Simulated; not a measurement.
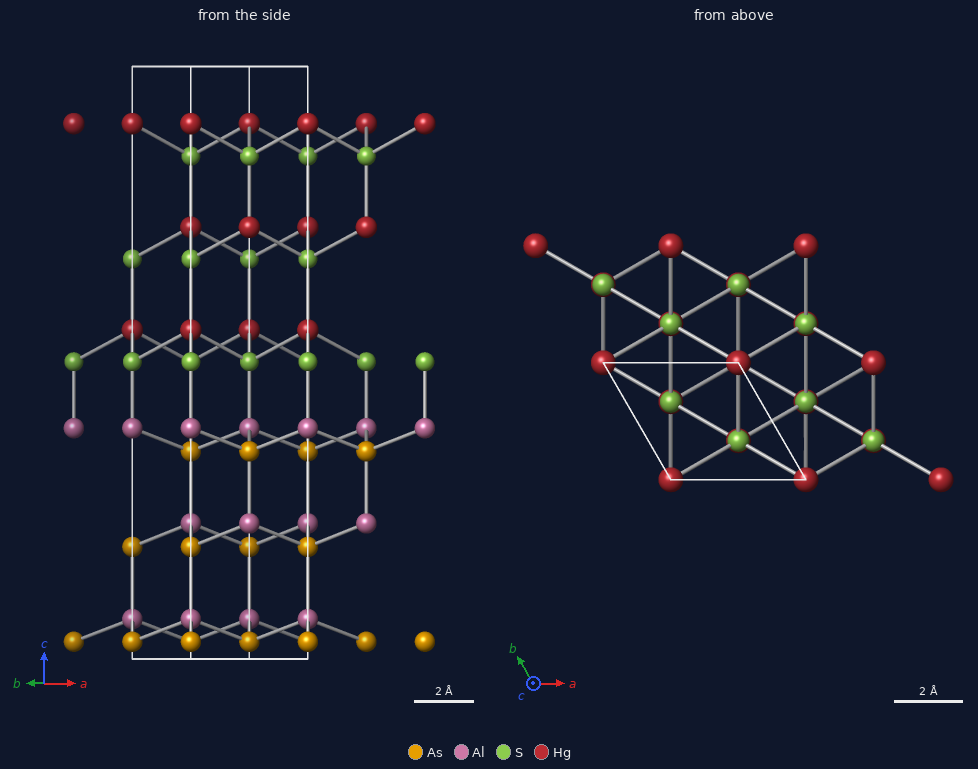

A ball-and-stick picture of a periodic stack of two materials, seen from the side and from above; the box is the simulation cell in a reduced setting, and 2×2 cells are drawn in the plane (a layer on the cell's face shows at both ends).

> Which materials form the stack, and in what orientation?

AlAs (1 1 1) (F-43m, 6 atoms) and HgS (1 1 1) (F-43m, 6 atoms).

> Give the in-plane cell and the period of the stack.

The in-plane vectors are 4.01 and 4.01 Å long, those of AlAs, to which HgS is strained; the stack repeats after 20.3 Å.

The atoms and the stacking vector were relaxed with DFT PBEsol, scalar-relativistic, plane waves, PAW, the in-plane cell held. The two parents, named as they started, are listed structures, not always the stable forms, and thin layers can change their stacking on relaxation.

Cost: the PBEsol cell relaxation behind this (12 atoms in its input) needed 13 min on one thread (processor not recorded). The program was a development build.
